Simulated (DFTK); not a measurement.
**TaN: density, localisation and related maps**

```
CELL_PARAMETERS angstrom
2.93800 0.00000 0.00000
-1.46900 2.54438 0.00000
0.00000 0.00000 2.88300
ATOMIC_POSITIONS crystal
Ta 0.00000 0.00000 0.50000
N 0.66667 0.33333 0.00000
```

Space group P-6m2; computed pressure about 4 GPa in this cell; spin-polarised, but the moments vanished.

These are results of Kohn-Sham DFT of a periodic cell, TPSS, own-sr-r2SCAN-nc (DFTK), not measurements.

Core electrons are replaced by pseudopotentials, and the valence fields are smoothed inside the atomic spheres.

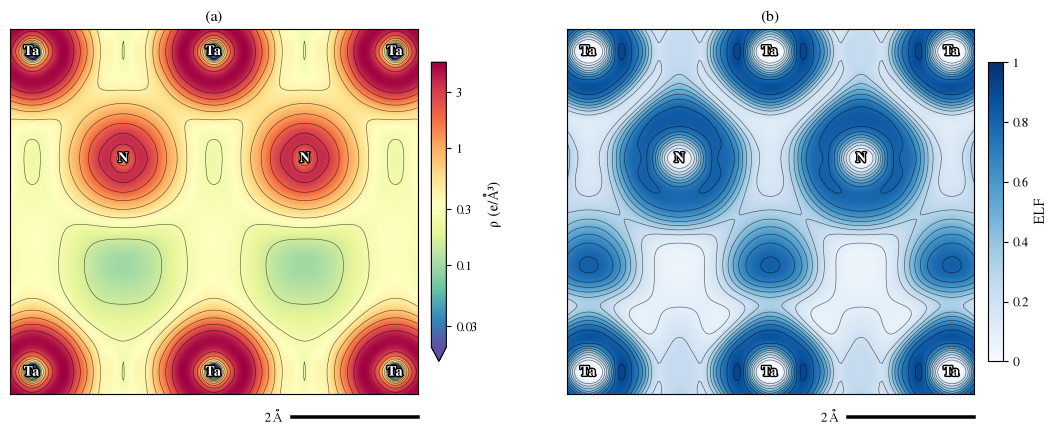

Figure 1. (a) valence electron density; (b) ELF on the (110) plane of the conventional cell.

Q: What does the map show?

A: Atoms in the plane: Ta and N.
Ta–N (2.23 Å): ρ is about 0.54 e/Å³ halfway; the ELF peaks at about 0.85 in the valence shell of N, 0.6 Å from its nucleus, and is about 0.20 at the midpoint: no localised pair shows between them.
Ta–Ta (2.88 Å): ρ is about 0.25 e/Å³ halfway; the ELF is about 0.25 at the midpoint; no shared electron pair shows on this line.
Between the atoms the lowest density in this plane is 0.1 e/Å³.
The ELF has a maximum of about 0.80 in the space between the atoms, on no atom or two-centre bond.
The features right at Ta lie inside the core regions, where the map follows smoothed inner orbitals and isn't to be read closely.

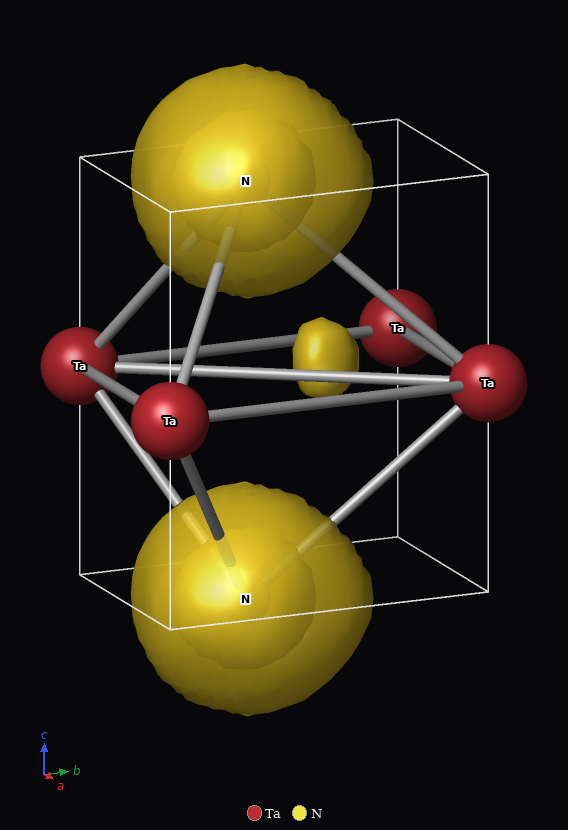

Figure 2. Isosurface of the ELF at 0.75 (yellow), seen slightly off an axis. Only the valence region is drawn (cores and ρ < 0.01 e/Å³ removed). Sticks mark near contacts.

Q: Identify the bonds, lone pairs and shells in this picture.

A: At this value the surface marks out one region wrapped around N (its valence shell) and one pocket between the atoms, centred on no nucleus (multi-centre or interstitial), counted in one cell of 2 atoms. Regions shared between cells count once.

Cost: the DFTK run behind this (2 atoms in its input) needed 5.8 min of wall time on one thread of Intel Xeon Platinum 8375C (Ice Lake). Launch command: `julia --threads=1 run.jl`. The host was shared with other jobs.
